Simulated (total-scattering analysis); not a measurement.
# Pair distribution function of liquid (Li₀.₅₃,K₀.₄₇)Cl

Liquid (Li₀.₅₃,K₀.₄₇)Cl at 1200 K, in a periodic box of 600 atoms; classical molecular dynamics, Lennard-Jones and Coulomb ion parameters for SPC/E (Joung and Cheatham, J. Phys. Chem. B 112, 9020 (2008)), full charges. The density is 1.27 g/cm³. All curves are averages over 8.0 ps. How it was made: 600 atoms placed at random at 1.48 g/cm³, melted at 1800 K for 8 ps, cooled at 100 K/ps. Whether it lies above its melting point isn't tested.

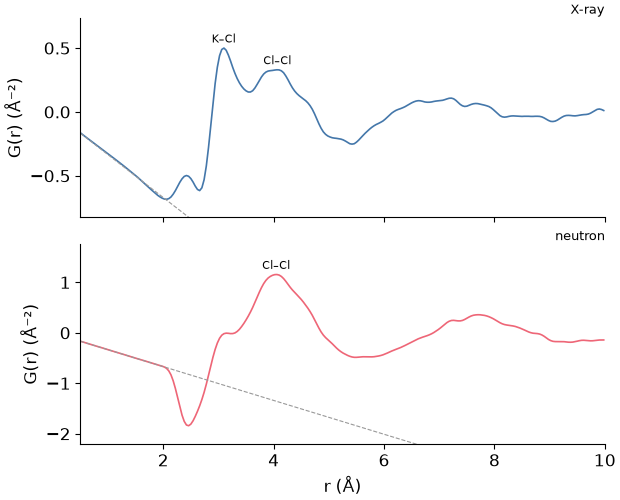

In the X-ray curve the peak at 3.10 Å comes mainly from K–Cl pairs and that at 4.07 Å from Cl–Cl pairs. In the neutron curve the peak at 4.05 Å comes mainly from Cl–Cl pairs. Li–Cl has 7 % of the weight for X-rays at Q = 0 and −19 % for neutrons. The Li–Cl bonds show as a dip at 2.45 Å in the neutron curve, because Li scatters neutrons with a negative length. The dashed line is −4πρ₀r, with 0.0267 atoms per Å³; G(r) runs along it at small r, where there are no pairs. The curves include the broadening of a measurement up to Q = 25 Å⁻¹ with a Lorch window.

Values given without a source come from calculations.

Cost of the run (LAMMPS, dynamics of 29147 steps in all, K7Li8Cl15, 600 atoms): 55 s of wall time on 1 thread of Intel Xeon Platinum 8488C (Sapphire Rapids), shared host.
